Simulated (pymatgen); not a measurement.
# CH₅NO₂: X-ray and neutron lines compared

CH₅NO₂, monoclinic, space group Pc (No. 7), a = 3.906 Å, b = 4.724 Å, c = 9.182 Å and β = 92.9° (computed by DFT). The two patterns below are simulations from the same structure, for Cu Kα radiation (1.5418 Å) and neutrons of 1.494 Å (without magnetic scattering). The axis d doesn’t depend on the wavelength, so lines of the same planes stand at the same place.

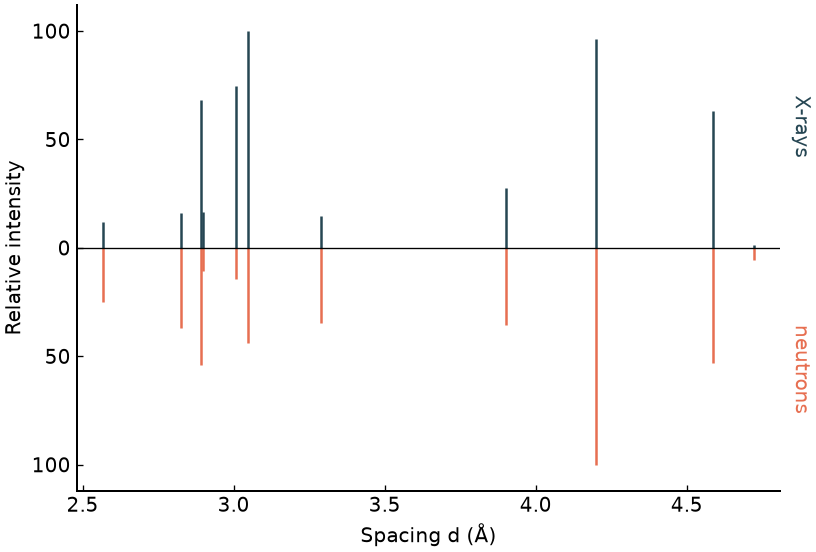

In the range that both cover, (102̄) (d = 3.048 Å) is the strongest line with X-rays and (011) (d = 4.199 Å) with neutrons. (110) goes from 75 % with X-rays to 14 % with neutrons. X-rays scatter from electrons, so O with 8 of them outweighs H with 1, and the atoms' scattering falls off towards small d. Neutrons scatter from nuclei, without such a fall-off, and with scattering lengths that have nothing to do with the number of electrons: 5.8 fm for O, 9.4 fm for N, 6.6 fm for C and −3.7 fm for H. The negative sign of H means a phase opposite to that of the other nuclei. Both patterns are scaled to their strongest line in the range shown; lines under about 0.5 % are missing. The run says nothing on whether this crystal structure is the stable one.

What the underlying runs cost (pymatgen, H5CNO2), all on 1 thread of Arm Neoverse V2, shared host:

| run | wall time |
| --- | --- |
| X-ray powder pattern | 1.6 s |
| neutron powder pattern | 1.1 s |
